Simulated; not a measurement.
Geometry relaxation of EuGe2Ir (part 1 of 3)

- system: EuGe2Ir (Cmcm, 8 atoms in the cell)
- method: DFT PBEsol, scalar-relativistic, plane waves, PAW, spin-polarised

The structure derives from a Materials Project entry. Figures and captions count atoms from 1; the log counts them from 0 in places.

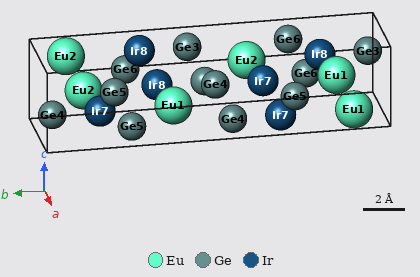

**Figure 1.** The input geometry (spheres-only view of the cell 2 times as large as that of the calculation, set on its symmetry axes, seen at an oblique angle; atoms are numbered from 1 in the order of the input). An atom can appear more than once, as a periodic image.

Key numbers

- outcome: converged
- space group (tolerance 0.01 Å): Cmcm (63)
- electrons treated: 124
- free energy: −57946.5687 eV
- Fermi energy: 14.324 eV
- gap on the k-point mesh: none (metallic)
- net moment of the cell: 13.60 μB
- integrated absolute moment: 13.76 μB
- pressure: 0.00 GPa
- final volume: 159.69 Å³
- largest force (length of the vector) at the end: 0.003 eV/Å
- final cell: a = 8.909 Å, b = 8.909 Å, c = 4.235 Å, α = 90.00°, β = 90.00°, γ = 151.63°
- hardware: 8 threads of Arm Neoverse V1, 24 GiB of memory available, shared host
- wall time: 5.2 min (CPU time 39 min)
- peak memory: 2.3 GiB

Remarks

The electronic state found may not be the lowest one. Spin–orbit coupling is left out, which matters for Ir.

Input
```yaml
crystal:
  lattice:
    - [2.23620911, -8.69631145, 0.0]
    - [2.23620911, 8.69631145, 0.0]
    - [0.0, 0.0, 4.28160492]
  atoms:
    - { symbol: Eu, position: [0.89369209, 0.10630791, 0.25], spin: 7.34 }
    - { symbol: Eu, position: [0.10630791, 0.89369209, 0.75], spin: 7.34 }
    - { symbol: Ge, position: [0.45901136, 0.54098864, 0.75] }
    - { symbol: Ge, position: [0.54098864, 0.45901136, 0.25] }
    - { symbol: Ge, position: [0.247146495, 0.752853505, 0.25] }
    - { symbol: Ge, position: [0.752853505, 0.247146495, 0.75] }
    - { symbol: Ir, position: [0.68003866, 0.31996134, 0.25] }
    - { symbol: Ir, position: [0.31996134, 0.68003866, 0.75] }
basis:
  ecutwfc: 420
kpoints:
  mp_grid: { grid: [8, 8, 8] }
hamiltonian:
  xc: pbesol
scf:
  occupations: { method: gaussian, width: 0.05 }
  lower_state_search: "off"
output:
  forces: true
  stress: true
  eigenvalues: true
  populations: true
  hubbard: { sites: [{ species: Eu, l: f }] }
  write_density: true
  write_potential: true
  elf: true
  volumetric_format: npy
magnetization:
  spin_polarized: true
relax:
  adjacent_minimum: "off"
  f_tol: 0.005
  max_steps: 80
  cell: { stress_tol: 0.05 }
```

Run as:
```bash
dft run input.yaml --threads 8 --pin off --max-ram 14336MiB --backend cpu --events-out ev --progress --plain --runs-dir out
```

What the program printed
```
basis.fft_grid_basis auto: the FFT boxes are laid along the combinations [[1, 1, 0], [0, 1, 0], [0, 0, 1]] of the cell's own vectors, 4.472, 8.979 and 4.282 Å long. The dense box has 30×64×30 points. Along the cell's own vectors, as sized, it would have 64×64×30, 2.13 times as many. Of the 8 symmetry operations that the crystal satisfies within crystal.symmetry.tolerance (time reversal apart; of a slab, those that keep its plane) the dense box along the cell's own vectors carries 8, and the one as laid loses 4 of those. basis.fft_grid_basis: typed keeps the cell's own vectors: state it where this run's energies or levels are differenced outside the engine with another run's, or held beside a run that keeps those vectors. Those combinations have planes normal to reciprocal vector 3, as the cell's own vectors have. Each planar average written beside output.write_density, output.write_potential has a row for each plane of the box: 30. The volumetric files lie along those combinations, not along the cell's own vectors: a cube or XSF file states them, and fields.json those of NumPy files.
Eu: projections on atomic orbitals take those of the free atom [Kr 4d10] 4f7 5s2 5p6 5d0 6s2, of charge +0.00 (hamiltonian.pseudopotentials.projection_atoms); the dataset's partial waves leave at most 1.0e-3 of an orbital's norm unspanned inside its sphere
Engine: dft, aarch64-unknown-linux-gnu
Pseudopotentials: kind: paw
Pseudopotential: Eu, paw, valence charge 17, recommended cutoff 420 eV (normal), Eu.paw
Pseudopotential: Ge, paw, valence charge 14, recommended cutoff 420 eV (normal), Ge.paw
Pseudopotential: Ir, paw, valence charge 17, recommended cutoff 420 eV (normal), Ir.paw
Functional definition: PBEsol
  exchange = pbesol_x
  correlation = pbesol_c
Crystal: 8 atoms, lattice volume = 166.527 Å³
Basis set: ecut = 420 eV, 3285 PW (Γ), FFT grids on a1+a2, a2, a3, exchange–correlation on 60×128×60 points (8 copies of the dense FFT grid, shifted against one another)
Bands: 84, of which v1, the nominal top of the filled ones, is band 62 counted from 1 (61 counted from 0)
Symmetry: 8 space group operations
Space group: Cmcm (ITA 63), of the structure as read, at distance tolerance 5.5e-5 Å
Magnetic group: BNS 63.457 (UNI 555), of the structure as read, at distance tolerance 5.5e-5 Å
k-points: 105 of 512
Non-local potential: Eu, projectors of the file, l = 0: 3, l = 1: 2, l = 2: 2, l = 3: 3
Non-local potential: Ge, projectors of the file, l = 0: 2, l = 1: 2, l = 2: 3, l = 3: 1
Non-local potential: Ir, projectors of the file, l = 0: 3, l = 1: 2, l = 2: 2, l = 3: 1
PAW form: soft (Blöchl's): semilocal exchange-correlation on the pseudo side does not see the compensation charge
PAW frozen core: Eu, regenerated for the run's functional, and the local potential with it (the file was generated under x = pbe(κ = 0.804, μ = 0.2195149727645171), c = pbe(β = 0.06672455060314922))
PAW frozen core: Ge, regenerated for the run's functional, and the local potential with it (the file was generated under x = pbe(κ = 0.804, μ = 0.2195149727645171), c = pbe(β = 0.06672455060314922))
PAW frozen core: Ir, regenerated for the run's functional, and the local potential with it (the file was generated under x = pbe(κ = 0.804, μ = 0.2195149727645171), c = pbe(β = 0.06672455060314922))
PAW one-centre angular grid: Eu, 590 points (default); XC on 64 Gauss nodes
PAW one-centre angular grid: Ge, 590 points (default); XC on 64 Gauss nodes
PAW one-centre angular grid: Ir, 590 points (default); XC on 64 Gauss nodes
Initial density: superposition of atomic densities (chi_scale 0.1, normalization cell)
Starting moments: Σ|m| = 14.68 μB on 2 of 8 sites
Initial wavefunctions: pseudopotential atomic-orbital guess
Functional: x = pbesol(κ = 0.804, μ = 0.12345679012345678), c = pbesol(β = 0.046)
SCF iter   1: F=—  HF=-57942.837927 eV  |F-HF|=—  |Δ(HF+E_count)|=         —  Δρ=2.13e-1 (↑2.13e-1 ↓1.63e-1)  dr2=7.68e0  dr2_m=5.34e1  M=14.829 μB ∫|m|=14.924 μB  β_m=1.00  ethr=3.10e-3  ⟨swp⟩=6.0  Hψ=59191  notcnv=0  defer=74
preconditioner: auto → Kerker (q_TF=auto, 2.597 Å⁻¹)  [metal: Δε(μ)=0.006 eV  Ē_g=15.931 eV  σ=0.050 eV  W_gap=0.07  n_scr=44 (ndim 8)  ℏωp=29.3 eV  f_vac=0.000  D(μ)=4.31/eV (n_scr^D=30)]
spin=Collinear: Kerker preconditioning applied to the charge; magnetization (m = ρ↑ − ρ↓) channel mixes plain (no charge-response kernel on spin).
SCF iter   2: F=—  HF=-57930.395131 eV  |F-HF|=—  |Δ(HF+E_count)|=    1.24e1  Δρ=2.03e-2 (↑2.03e-2 ↓1.99e-2)  dr2=4.76e0  dr2_m=6.55e-2  M=13.249 μB ∫|m|=13.459 μB  β_m=0.30  ethr=3.10e-3  ⟨swp⟩=2.9  Hψ=41798  notcnv=0  defer=1871
SCF iter   3: F=—  HF=-57938.229700 eV  |F-HF|=—  |Δ(HF+E_count)|=    7.83e0  Δρ=4.46e-2 (↑4.46e-2 ↓1.19e-2)  dr2=2.90e0  dr2_m=9.46e-1  M=14.181 μB ∫|m|=14.333 μB  β_m=1.00  ethr=3.10e-3  ⟨swp⟩=2.8  Hψ=29855  notcnv=0  defer=1850
SCF iter   4: F=—  HF=-57942.212844 eV  |F-HF|=—  |Δ(HF+E_count)|=    3.98e0  Δρ=1.83e-2 (↑1.83e-2 ↓6.44e-3)  dr2=7.96e-1  dr2_m=1.69e-1  M=13.366 μB ∫|m|=13.546 μB  β_m=0.30  ethr=2.34e-3  ⟨swp⟩=3.1  Hψ=36637  notcnv=0  defer=1880
SCF iter   5: F=—  HF=-57944.413070 eV  |F-HF|=—  |Δ(HF+E_count)|=    2.20e0  Δρ=1.79e-2 (↑1.79e-2 ↓4.39e-3)  dr2=7.20e-1  dr2_m=9.78e-2  M=13.912 μB ∫|m|=14.078 μB  β_m=1.00  ethr=6.42e-4  ⟨swp⟩=3.0  Hψ=28904  notcnv=0  defer=1889
SCF iter   6: F=—  HF=-57945.575597 eV  |F-HF|=—  |Δ(HF+E_count)|=    1.16e0  Δρ=3.01e-3 (↑2.05e-3 ↓3.01e-3)  dr2=3.38e-2  dr2_m=3.45e-3  M=13.695 μB ∫|m|=13.841 μB  β_m=0.30  ethr=5.81e-4  ⟨swp⟩=3.3  Hψ=32836  notcnv=0  defer=1891
SCF iter   7: F=—  HF=-57946.275564 eV  |F-HF|=—  |Δ(HF+E_count)|=   7.00e-1  Δρ=6.08e-2 (↑6.08e-2 ↓4.59e-3)  dr2=6.65e0  dr2_m=1.43e0  M=12.555 μB ∫|m|=12.769 μB  β_m=0.30  ethr=2.73e-5  ⟨swp⟩=3.9  Hψ=37061  notcnv=0  defer=1955
SCF iter   8: F=—  HF=-57946.256093 eV  |F-HF|=—  |Δ(HF+E_count)|=   1.95e-2  Δρ=1.76e-2 (↑1.76e-2 ↓5.74e-3)  dr2=2.66e-1  dr2_m=2.05e-1  M=13.807 μB ∫|m|=13.958 μB  β_m=1.00  ethr=2.73e-5  ⟨swp⟩=4.2  Hψ=39799  notcnv=0  defer=1931
SCF iter   9: F=—  HF=-57946.303775 eV  |F-HF|=—  |Δ(HF+E_count)|=   4.77e-2  Δρ=3.78e-3 (↑3.78e-3 ↓1.14e-3)  dr2=3.35e-2  dr2_m=4.61e-3  M=13.718 μB ∫|m|=13.864 μB  β_m=1.00  ethr=2.73e-5  ⟨swp⟩=2.6  Hψ=28830  notcnv=0  defer=1903
SCF iter  10: F=—  HF=-57946.403702 eV  |F-HF|=—  |Δ(HF+E_count)|=   9.99e-2  Δρ=5.12e-3 (↑5.12e-3 ↓8.36e-4)  dr2=5.78e-2  dr2_m=8.16e-3  M=13.743 μB ∫|m|=13.888 μB  β_m=1.00  ethr=2.70e-5  ⟨swp⟩=2.3  Hψ=25841  notcnv=0  defer=1902
SCF iter  11: F=—  HF=-57946.443948 eV  |F-HF|=—  |Δ(HF+E_count)|=   4.02e-2  Δρ=6.33e-4 (↑4.70e-4 ↓6.33e-4)  dr2=9.18e-4  dr2_m=3.35e-4  M=13.675 μB ∫|m|=13.817 μB  β_m=0.30  ethr=2.70e-5  ⟨swp⟩=2.7  Hψ=25817  notcnv=0  defer=1903
SCF iter  12: F=—  HF=-57946.460106 eV  |F-HF|=—  |Δ(HF+E_count)|=   1.62e-2  Δρ=5.42e-4 (↑3.49e-4 ↓5.42e-4)  dr2=6.16e-4  dr2_m=2.16e-4  M=13.675 μB ∫|m|=13.816 μB  β_m=0.30  ethr=7.40e-7  ⟨swp⟩=2.3  Hψ=26776  notcnv=0  defer=1903
Mixer restart at iter 12: flushing history
spin-set hold released at iteration 12 (site moments contracting): the magnetisation degrees of freedom join the quasi-Newton model from the next iteration; the mixer history was flushed
SCF iter  13: F=—  HF=-57946.467963 eV  |F-HF|=—  |Δ(HF+E_count)|=   7.86e-3  Δρ=8.68e-4 (↑8.68e-4 ↓4.50e-4)  dr2=3.62e-4  dr2_m=6.38e-4  M=13.661 μB ∫|m|=13.802 μB  β_m=0.49  ethr=4.96e-7  ⟨swp⟩=2.1  Hψ=27754  notcnv=0  defer=1903
SCF iter  14: F=—  HF=-57946.477635 eV  |F-HF|=—  |Δ(HF+E_count)|=   9.67e-3  Δρ=4.31e-3 (↑4.31e-3 ↓4.11e-4)  dr2=3.67e-2  dr2_m=6.51e-3  M=13.733 μB ∫|m|=13.874 μB  β_m=0.21  ethr=2.92e-7  ⟨swp⟩=2.6  Hψ=31769  notcnv=0  defer=1900  recentre
SCF iter  15: F=—  HF=-57946.474696 eV  |F-HF|=—  |Δ(HF+E_count)|=   2.94e-3  Δρ=7.16e-4 (↑7.16e-4 ↓2.63e-4)  dr2=3.91e-4  dr2_m=3.52e-4  M=13.662 μB ∫|m|=13.801 μB  β_m=0.53  ethr=2.92e-7  ⟨swp⟩=2.5  Hψ=30635  notcnv=0  defer=1899
SCF iter  16: F=—  HF=-57946.476000 eV  |F-HF|=—  |Δ(HF+E_count)|=   1.30e-3  Δρ=4.91e-4 (↑4.91e-4 ↓6.13e-5)  dr2=3.50e-4  dr2_m=1.11e-4  M=13.662 μB ∫|m|=13.802 μB  β_m=0.76  ethr=2.92e-7  ⟨swp⟩=2.0  Hψ=25684  notcnv=0  defer=1899
SCF iter  17: F=—  HF=-57946.475986 eV  |F-HF|=—  |Δ(HF+E_count)|=   1.41e-5  Δρ=1.51e-5 (↑1.51e-5 ↓9.76e-6)  dr2=1.02e-6  dr2_m=1.72e-7  M=13.669 μB ∫|m|=13.808 μB  β_m=0.75  ethr=2.82e-7  ⟨swp⟩=1.1  Hψ=15768  notcnv=0  defer=1899
SCF iter  18: F=—  HF=-57946.475981 eV  |F-HF|=—  |Δ(HF+E_count)|=   4.37e-6  Δρ=1.24e-5 (↑1.24e-5 ↓4.54e-6)  dr2=5.71e-7  dr2_m=5.37e-8  M=13.669 μB ∫|m|=13.808 μB  β_m=0.88  ethr=8.23e-10  ⟨swp⟩=2.4  Hψ=29423  notcnv=0  defer=1899
SCF iter  19: F=—  HF=-57946.475981 eV  |F-HF|=—  |Δ(HF+E_count)|=   1.29e-8  Δρ=9.34e-6 (↑9.34e-6 ↓2.84e-6)  dr2=3.16e-7  dr2_m=2.41e-8  M=13.669 μB ∫|m|=13.808 μB  β_m=0.82  ethr=4.60e-10  ⟨swp⟩=2.9  Hψ=27669  notcnv=0  defer=1899
SCF iter  20: F=—  HF=-57946.475981 eV  |F-HF|=—  |Δ(HF+E_count)|=   3.83e-8  Δρ=1.16e-5 (↑1.16e-5 ↓1.52e-6)  dr2=2.39e-7  dr2_m=4.98e-8  M=13.669 μB ∫|m|=13.808 μB  β_m=0.91  ethr=2.55e-10  ⟨swp⟩=2.3  Hψ=24911  notcnv=0  defer=1899
SCF iter  21: F=—  HF=-57946.475981 eV  |F-HF|=—  |Δ(HF+E_count)|=   2.50e-9  Δρ=9.14e-6 (↑9.14e-6 ↓8.04e-7)  dr2=1.58e-7  dr2_m=3.21e-8  M=13.669 μB ∫|m|=13.808 μB  β_m=0.79  ethr=1.92e-10  ⟨swp⟩=1.0  Hψ=15732  notcnv=0  defer=1899
iter 22 did not close the SCF: its close was put off until two iterations running show no level that it waits for move by more than its bar (scf_convergence_deferred on its scf_iter line)
SCF iter  22: F=-57946.475981 eV  HF=-57946.475981 eV  |F-HF|=1.02e-8  |Δ(HF+E_count)|=   7.80e-9  Δρ=2.05e-6 (↑2.05e-6 ↓3.94e-7)  dr2=1.07e-8  dr2_m=1.48e-9  M=13.669 μB ∫|m|=13.808 μB  β_m=0.70  ethr=8.06e-11  ⟨swp⟩=14.7  Hψ=126864  notcnv=0
iter 23 did not close the SCF: its close was put off until two iterations running show no level that it waits for move by more than its bar (scf_convergence_deferred on its scf_iter line)
SCF iter  23: F=-57946.475981 eV  HF=-57946.475981 eV  |F-HF|=7.06e-10  |Δ(HF+E_count)|=  6.84e-10  Δρ=5.77e-7 (↑5.77e-7 ↓8.20e-8)  dr2=7.43e-10  dr2_m=1.27e-10  M=13.669 μB ∫|m|=13.808 μB  β_m=0.70  ethr=8.62e-12  ⟨swp⟩=6.0  Hψ=89623  notcnv=0
SCF iter  24: F=-57946.475981 eV  HF=-57946.475981 eV  |F-HF|=8.73e-11  |Δ(HF+E_count)|=  2.91e-11  Δρ=2.10e-7 (↑2.10e-7 ↓3.40e-8)  dr2=1.02e-10  dr2_m=1.70e-11  M=13.669 μB ∫|m|=13.808 μB  ethr=1.00e-12  ⟨swp⟩=4.9  Hψ=75877  notcnv=0
SCF 1 converged in 24 iterations: F = -57946.475981 eV  dr2 = 1.02e-10
  greatest PAW one-centre occupation: 1.000 electrons in one spin orbital (limit 2), on the Ir atom at site 7 (counted from 0), in its partial waves of l = 0
relax step   1: F+E_penalty+E_count = -57946.47598125 eV  Δ(F+E_penalty+E_count) = +0.000e0 eV  max|allowed force component| = 1.470e-1 eV/Å  Δτ_max = 0.0000 Å  P = -4.026 GPa  Ω = 166.527 Å³  (24 SCF iters, dr2 threshold 1.00e-7 eV, accepted)
Crystal: 8 atoms, lattice volume = 157.272 Å³
Basis set: ecut = 420 eV, 3053 PW (Γ), FFT grids on a1+a2, a2, a3, exchange–correlation on 60×128×60 points (8 copies of the dense FFT grid, shifted against one another)
Initial density: handed on by an earlier stage of this run
Starting moments: Σ|m| = 14.68 μB on 2 of 8 sites; this step starts from the density that it was given
Initial wavefunctions: those handed on with the density
iter 1 solved again at ethr=9.32e-5 eV; its pass at ethr=3.10e-3 eV (dr2=1.16e-1 eV) is discarded
```
